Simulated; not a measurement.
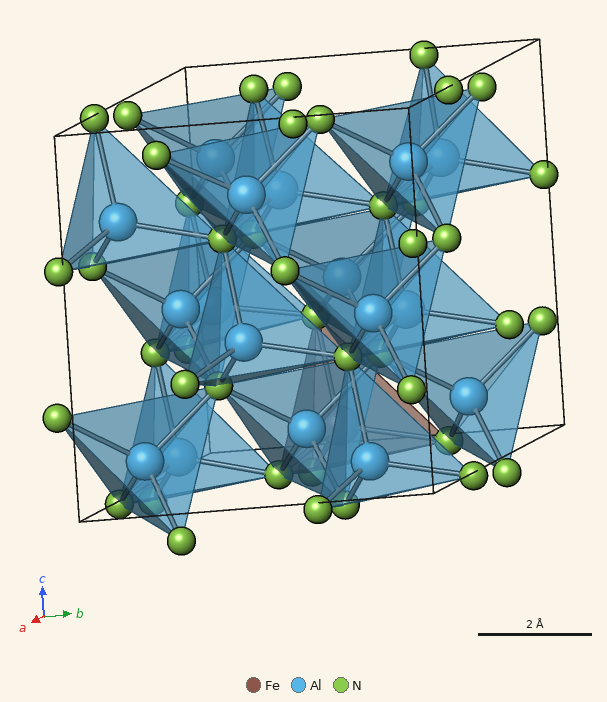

Fig. 1: The input geometry (polyhedral view of the cell of the calculation, seen slightly off an axis; polyhedra are completed across the faces of the cell).

**Single-point calculation of Al17FeN18 (charge −1) (part 1 of 2)**

Al17FeN18 (defect cell, 36 atoms in the cell, total charge −1), computed with DFT, PBEsol, plane waves, PAW, spin-polarised.

The structure derives from a Materials Project entry.

Log
```
Warning: the atoms were moved onto the symmetric positions of the space group found under crystal.symmetry.tolerance 1.0e-5 (fractional; no operation is sought that the atoms, as they stand in a round, miss by more than twice it, and no atom is moved by as much as it), and the run uses the moved positions. Before a round's move an operation carried an atom to 1.17e-4 Å from where it should land, the largest such distance. Atom 0 (counting from 0) moved farthest, by 5.85e-5 Å; the longest move in fractions of the cell, of whichever atom, is 0.88 of the tolerance, in 1 round. To run the atoms as typed, lower crystal.symmetry.tolerance until the operations that they miss are no longer found, or set crystal.symmetry.detect: false (a key that needs symmetry detection or time reversal refuses this as the deck is read). The positions used, in the order of the run's atom list: position: [0.053867854826388846, 0.3873123048736111, 0.0526114615]; position: [0.0561946206763889, 0.057623558223611135, 0.38777530975]; position: [0.3890573204263889, 0.38963926727361115, 0.7229111185]; position: [0.7241791081763889, 0.3896390707236111, 0.38777530975]; position: [0.3890550321763888, 0.0576248267736111, 0.05492092575]; position: [0.05619481722638889, 0.7225017704736112, 0.7229111185]; position: [0.39020264252638887, 0.7236470925736112, 0.3889362448]; position: [0.7255767593263889, 0.05902120937361119, 0.7242846574]; position: [0.7241803767263888, 0.7224994822236112, 0.05492092575]; position: [0.7775232074263888, 0.11096765747361105, 0.1094818581]; position: [0.7796265464263888, 0.7795101240236112, 0.4447903568]; position: [0.11077502292638887, 0.11095945642361103, 0.776238904]; position: [0.4460656739763889, 0.11307099647361112, 0.4447903568]; position: [0.1110389491263889, 0.7786045573236111, 0.10977254225]; position: [0.7775150063763888, 0.44421947297361114, 0.776238904]; position: [0.11103773432638889, 0.44448218437361114, 0.4439082018]; position: [0.44606063172638893, 0.7795050817736111, 0.7783514071]; position: [0.4451601072763889, 0.4444833991736111, 0.10977254225]; position: [0.9189675184263889, 0.25241196847361114, 0.9176719257]; position: [0.9290621927263889, 0.9295994174236112, 0.2616725694]; position: [0.2629503579763889, 0.26250528062361117, 0.59488820415]; position: [0.5961549673763888, 0.2625066427736112, 0.2616725694]; position: [0.26294245852638887, 0.9295944704236111, 0.9277901991499999]; position: [0.9290608305763889, 0.5963948080236111, 0.59488820415]; position: [0.26321739182638887, 0.5966618418736112, 0.2619574586]; position: [0.5967657663763889, 0.9302102164236111, 0.5954883428]; position: [0.5961500203763889, 0.5963869085736111, 0.9277901991499999]; position: [0.9811662083263889, 0.3146106583736111, 0.3305723285]; position: [0.9861431870263888, 0.9821188006736111, 0.64739822935]; position: [0.3318378703763889, 0.31460975087361104, 0.979893108]; position: [0.6486743506263889, 0.31958763707361104, 0.64739822935]; position: [0.3188228080263889, 0.9849861787736112, 0.31754805915]; position: [0.9811653008263889, 0.6652823204236111, 0.979893108]; position: [0.3188180185263889, 0.6522624685736111, 0.6502691508]; position: [0.6486796070763888, 0.9821240571236112, 0.9848556663]; position: [0.6515417287263888, 0.6522672580736112, 0.31754805915]; The lattice was moved too: crystal.lattice keeps the space group found at crystal.symmetry.tolerance 1.0e-5 only nearly: the operation that it misses by the most changes a squared length by the fraction 2.19e-11. The run uses the lattice that is a stretch of the typed one, with no rotation, onto the one that keeps every operation to a double's rounding (on a very oblique basis the stretch itself rounds by more); the deck's lattice vector that moved farthest moved by 2.95e-11 Å. To run the lattice as typed, set crystal.symmetry.detect: false, as for the atoms. crystal.lattice made exact, in Å and degrees: [[4.670639453529521, 2.6965949458, -4.9836895311], [-1.4760711875907208e-11, -5.393189891574433, -4.9836895311], [-4.67063945351476, 2.6965949457744336, -4.9836895311]]. Pasted over the deck's crystal.lattice, beside positions in fractional coordinates, it runs the same cell (given as lengths and angles, that cell in the form's own orientation, a rigid turn of the misfit's size from the one run here, for which a checkpoint.post_process_only pass over this run's state can be refused: where this run relaxes nothing, give such a pass this deck's own crystal.lattice, as typed; behind a relaxation, as crystal.lattice, the state's own cell, identity.cell in its checkpoint.json), and a matrix so pasted ends this notice, except on a very skew basis of the lattice, where the rounding of the pasted numbers themselves can read as a misfit: the cell is then moved again, and that move is told again. The lattice as run is in this notice's lattice.as_run_ang field (Run.prep()["deck_notices"] in Python, the deck_notice line of an events file, deck_notices of dft run --dry-run=json, or deck_notices in record.json in the deck's checkpoint.write directory).
Engine: dft, x86_64-unknown-linux-gnu
Pseudopotentials: kind: paw
Pseudopotential: Fe, paw, valence charge 16, recommended cutoff 420 eV (normal), Fe.paw
Pseudopotential: Al, paw, valence charge 3, recommended cutoff 420 eV (normal), Al.paw
Pseudopotential: N, paw, valence charge 5, recommended cutoff 420 eV (normal), N.paw
Functional definition: PBEsol
  exchange = pbesol_x
  correlation = pbesol_c
Crystal: 36 atoms, lattice volume = 376.612 Å³
Basis set: ecut = 420 eV, 7361 PW (Γ), exchange–correlation on 100×100×100 points (8 copies of the dense FFT grid, shifted against one another)
Bands: 117, of which v1, the nominal top of the filled ones, is band 79 counted from 1 (78 counted from 0)
Symmetry: 2 space group operations
Space group: Cm (ITA 8), of the structure as read, at distance tolerance 7.2e-5 Å
Magnetic group: BNS 8.32 (UNI 39), of the structure as read, at distance tolerance 7.2e-5 Å
k-points: 1
Non-local potential: Fe, projectors of the file, l = 0: 3, l = 1: 2, l = 2: 3, l = 3: 1
Non-local potential: Al, projectors of the file, l = 0: 2, l = 1: 2, l = 2: 1
Non-local potential: N, projectors of the file, l = 0: 2, l = 1: 2, l = 2: 1
PAW form: soft (Blöchl's): semilocal exchange-correlation on the pseudo side does not see the compensation charge
PAW frozen core: Fe, regenerated for the run's functional, and the local potential with it (the file was generated under x = pbe(κ = 0.804, μ = 0.2195149727645171), c = pbe(β = 0.06672455060314922))
PAW frozen core: Al, regenerated for the run's functional, and the local potential with it (the file was generated under x = pbe(κ = 0.804, μ = 0.2195149727645171), c = pbe(β = 0.06672455060314922))
PAW frozen core: N, regenerated for the run's functional, and the local potential with it (the file was generated under x = pbe(κ = 0.804, μ = 0.2195149727645171), c = pbe(β = 0.06672455060314922))
PAW one-centre angular grid: Fe, 590 points (default); XC on 64 Gauss nodes
PAW one-centre angular grid: Al, 110 points (default); XC on 64 Gauss nodes
PAW one-centre angular grid: N, 110 points (default); XC on 64 Gauss nodes
Initial density: superposition of atomic densities (chi_scale 0.1, normalization cell, long waves kept (reshape's long-wave potential 0.25 eV rms))
Starting moments: Σ|m| = 4 μB on 1 of 36 sites
Initial wavefunctions: pseudopotential atomic-orbital guess
Functional: x = pbesol(κ = 0.804, μ = 0.12345679012345678), c = pbesol(β = 0.046)
SCF iter   1: F=—  HF=-20237.459640 eV  |F-HF|=—  |Δ(HF+E_count)|=         —  Δρ=6.29e-2 (↑6.29e-2 ↓6.26e-2)  dr2=7.25e1  dr2_m=1.40e-1  M=4.000 μB ∫|m|=4.006 μB  β_m=0.30  ethr=3.10e-3  ⟨swp⟩=6.0  Hψ=990  notcnv=0  defer=17
Mixer restart at iter 1: flushing history
preconditioner: auto → Kerker (q_TF=auto, 2.361 Å⁻¹)  [metal: Δε(μ)=0.000 eV  Ē_g=13.578 eV  σ=0.010 eV  W_gap=0.00  n_scr=92 (ndim 8)  ℏωp=23.4 eV  f_vac=0.000  D(μ)=112.84/eV (n_scr^D=2518)]
spin=Collinear: Kerker preconditioning applied to the charge; magnetization (m = ρ↑ − ρ↓) channel mixes plain (no charge-response kernel on spin).
SCF iter   2: F=—  HF=-20223.815292 eV  |F-HF|=—  |Δ(HF+E_count)|=    1.36e1  Δρ=3.72e-2 (↑3.59e-2 ↓3.72e-2)  dr2=2.59e1  dr2_m=1.32e-1  M=4.000 μB ∫|m|=4.008 μB  β_m=0.49  ethr=3.10e-3  ⟨swp⟩=2.5  Hψ=443  notcnv=0  defer=63
SCF iter   3: F=—  HF=-20216.923716 eV  |F-HF|=—  |Δ(HF+E_count)|=    6.89e0  Δρ=1.49e-2 (↑1.33e-2 ↓1.49e-2)  dr2=2.65e0  dr2_m=6.86e-2  M=4.000 μB ∫|m|=4.016 μB  β_m=0.73  ethr=3.10e-3  ⟨swp⟩=3.0  Hψ=422  notcnv=0  defer=61
SCF iter   4: F=—  HF=-20216.471165 eV  |F-HF|=—  |Δ(HF+E_count)|=   4.53e-1  Δρ=9.50e-3 (↑9.50e-3 ↓7.90e-3)  dr2=8.16e-1  dr2_m=5.63e-3  M=4.000 μB ∫|m|=4.032 μB  β_m=0.59  ethr=1.68e-3  ⟨swp⟩=2.5  Hψ=442  notcnv=0  defer=63
SCF iter   5: F=—  HF=-20216.356905 eV  |F-HF|=—  |Δ(HF+E_count)|=   1.14e-1  Δρ=2.22e-3 (↑1.74e-3 ↓2.22e-3)  dr2=1.50e-1  dr2_m=4.69e-3  M=4.000 μB ∫|m|=4.031 μB  β_m=0.79  ethr=5.17e-4  ⟨swp⟩=2.5  Hψ=444  notcnv=0  defer=63
SCF iter   6: F=—  HF=-20216.351573 eV  |F-HF|=—  |Δ(HF+E_count)|=   5.33e-3  Δρ=1.21e-3 (↑9.68e-4 ↓1.21e-3)  dr2=4.08e-2  dr2_m=2.78e-4  M=4.000 μB ∫|m|=4.033 μB  β_m=0.90  ethr=9.50e-5  ⟨swp⟩=2.0  Hψ=282  notcnv=0  defer=63
SCF iter   7: F=—  HF=-20216.343747 eV  |F-HF|=—  |Δ(HF+E_count)|=   7.83e-3  Δρ=4.80e-4 (↑4.80e-4 ↓4.76e-4)  dr2=8.90e-3  dr2_m=1.10e-5  M=4.000 μB ∫|m|=4.032 μB  β_m=0.95  ethr=2.58e-5  ⟨swp⟩=2.5  Hψ=408  notcnv=0  defer=63
SCF iter   8: F=—  HF=-20216.342365 eV  |F-HF|=—  |Δ(HF+E_count)|=   1.38e-3  Δρ=4.82e-4 (↑2.89e-4 ↓4.82e-4)  dr2=3.16e-3  dr2_m=6.67e-5  M=4.000 μB ∫|m|=4.032 μB  β_m=0.97  ethr=5.63e-6  ⟨swp⟩=2.0  Hψ=307  notcnv=0  defer=63
SCF iter   9: F=—  HF=-20216.341821 eV  |F-HF|=—  |Δ(HF+E_count)|=   5.45e-4  Δρ=1.22e-4 (↑1.22e-4 ↓1.09e-4)  dr2=4.78e-4  dr2_m=1.25e-6  M=4.000 μB ∫|m|=4.032 μB  β_m=0.97  ethr=2.00e-6  ⟨swp⟩=2.0  Hψ=364  notcnv=0  defer=63
SCF iter  10: F=—  HF=-20216.341726 eV  |F-HF|=—  |Δ(HF+E_count)|=   9.42e-5  Δρ=8.40e-5 (↑7.99e-5 ↓8.40e-5)  dr2=9.41e-5  dr2_m=6.10e-7  M=4.000 μB ∫|m|=4.032 μB  β_m=0.98  ethr=3.03e-7  ⟨swp⟩=2.0  Hψ=396  notcnv=0  defer=63
SCF iter  11: F=—  HF=-20216.341616 eV  |F-HF|=—  |Δ(HF+E_count)|=   1.11e-4  Δρ=2.85e-5 (↑2.85e-5 ↓2.81e-5)  dr2=1.24e-5  dr2_m=7.35e-9  M=4.000 μB ∫|m|=4.032 μB  β_m=0.90  ethr=5.96e-8  ⟨swp⟩=2.0  Hψ=430  notcnv=0  defer=63
SCF iter  12: F=—  HF=-20216.341613 eV  |F-HF|=—  |Δ(HF+E_count)|=   2.86e-6  Δρ=1.04e-5 (↑9.54e-6 ↓1.04e-5)  dr2=2.45e-6  dr2_m=5.43e-9  M=4.000 μB ∫|m|=4.032 μB  β_m=0.92  ethr=7.84e-9  ⟨swp⟩=2.0  Hψ=379  notcnv=0  defer=63
SCF iter  13: F=—  HF=-20216.341612 eV  |F-HF|=—  |Δ(HF+E_count)|=   4.40e-7  Δρ=2.61e-6 (↑2.60e-6 ↓2.61e-6)  dr2=3.04e-7  dr2_m=2.77e-10  M=4.000 μB ∫|m|=4.032 μB  β_m=0.96  ethr=1.55e-9  ⟨swp⟩=2.0  Hψ=293  notcnv=0  defer=63
SCF iter  14: F=—  HF=-20216.341612 eV  |F-HF|=—  |Δ(HF+E_count)|=   9.08e-8  Δρ=1.78e-6 (↑1.61e-6 ↓1.78e-6)  dr2=6.09e-8  dr2_m=2.47e-10  M=4.000 μB ∫|m|=4.032 μB  β_m=0.88  ethr=1.93e-10  ⟨swp⟩=2.5  Hψ=386  notcnv=0  defer=63
SCF iter  15: F=-20216.341612 eV  HF=-20216.341612 eV  |F-HF|=1.90e-8  |Δ(HF+E_count)|=   1.37e-8  Δρ=6.30e-6 (↑8.40e-7 ↓6.30e-6)  dr2=5.16e-8  dr2_m=3.36e-8  M=4.000 μB ∫|m|=4.032 μB  ethr=3.85e-11  ⟨swp⟩=16.0  Hψ=1598  notcnv=0
SCF 1 converged in 15 iterations: F = -20216.341612 eV  dr2 = 5.16e-8
  greatest PAW one-centre occupation: 1.004 electrons in one spin orbital (limit 2), on the Fe atom at site 0 (counted from 0), in its partial waves of l = 1
```

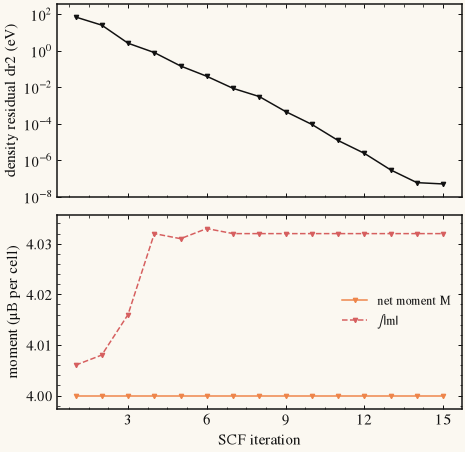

Fig. 2: Convergence of the self-consistent field: density residual dr2 and magnetic moment against the SCF iteration. The residual falls at every step. The net moment stays at 4.0 μB per cell.

```
SCF converged after 15 iterations
Magnetization: 4.0000 μB (81.0000 up, 77.0000 down)
Absolute magnetization: 4.0334 μB (∫|ρ↑−ρ↓|, with the PAW one-centre terms)
Spin contamination: 0.0210 ħ² per cell (⟨S²⟩ above its minimum at these occupations)
Per-site moments (μB) at R_I (Å): [(2.889314036983075, 0.8263420344313891), (0.0020074774421201987, 0.7639600055374424), (0.0020062792272254023, 0.763950716000777), (0.002007477442120351, 0.7639600055374426), (0.0020036476219100715, 0.7639575132081403), (0.0020062792272252947, 0.7639507160007774), (0.0007503355083879672, 0.7792918141071437), (-0.0001277173144384039, 0.7821792868426186), (0.00200364762191037, 0.763957513208141), (0.0018337699824457075, 0.7646655222031982), (-6.084933090567497e-5, 0.7782620980761072), (0.0018352069947491878, 0.7646566231957473), (-6.0849330905632525e-5, 0.778262098076107), (0.002197052744281753, 0.7678414798736926), (0.0018352069947492101, 0.7646566231957473), (0.0021958037895451698, 0.7678468950052952), (-6.097501204577844e-5, 0.7782681405967307), (0.0021970527442814465, 0.7678414798736937), (0.055326356273625234, 0.7646566231957473), (0.0013368599288121731, 0.7782620980761072), (0.0013363167327479946, 0.7782706182593336), (0.001336859928812335, 0.778262098076107), (0.0013379348548525317, 0.778268140596731), (0.0013363167327480304, 0.7782706182593333), (0.009080976812601614, 0.7831448529350504), (0.00011080099015500749, 0.7810549457507964), (0.0013379348548529719, 0.7782681405967307), (0.06725173424003805, 0.7639600055374424), (0.01724577272170696, 0.7758376257616296), (0.0672649228423544, 0.763950716000777), (0.01724577272170706, 0.7758376257616298), (0.0018857888854542514, 0.7793083395752297), (0.06726492284235441, 0.7639507160007774), (0.0018849873602376041, 0.7792918141071437), (0.017242214630322314, 0.7758583028218207), (0.0018857888854544253, 0.7793083395752297)]
Free energy (F): -20216.341612 eV
Harris-Foulkes:  -20216.341612 eV  (|F-HF|=1.90e-8)
Internal energy: -20216.335970 eV  (E = F + TS)
```

Cost: the run behind this (36 atoms in its input) needed 5.9 s of wall time on 4 threads of Intel Xeon at 2.7 GHz, with a peak memory of 0.78 GiB. The host was shared, so the time is rough. The program was a development build.
